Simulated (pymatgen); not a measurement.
# X-ray and neutron powder patterns of MgSc₂S₄

MgSc₂S₄, cubic, space group Fd3̄m (No. 227), a = 10.627 Å. The two patterns below are simulations from the same structure, for Cu Kα radiation (1.5418 Å) and neutrons of 1.5402 Å (without magnetic scattering). The axis d doesn’t depend on the wavelength, so lines of the same planes stand at the same place.

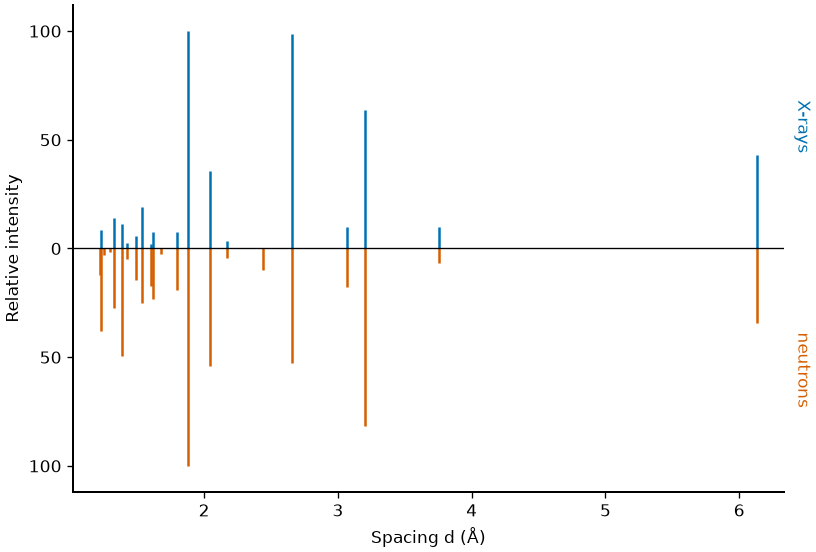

(440), at d = 1.879 Å, is the strongest line with both in the range shown. (553) goes from 11 % with X-rays to 49 % with neutrons. (400) goes from 99 % with X-rays to 53 % with neutrons. X-rays scatter from electrons, so Sc with 21 of them outweighs Mg with 12, and the atoms' scattering falls off towards small d. Neutrons scatter from nuclei, without such a fall-off, and with scattering lengths that have nothing to do with the number of electrons: 12.3 fm for Sc, 2.8 fm for S and 5.4 fm for Mg. Both patterns are scaled to their strongest line in the range shown; lines under about 2 % are missing.

What the underlying runs cost (pymatgen, MgSc2S4), all on 1 thread of Arm Neoverse V2, shared host:

| run | wall time |
| --- | --- |
| X-ray powder pattern | 1.3 s |
| neutron powder pattern | 1.3 s |
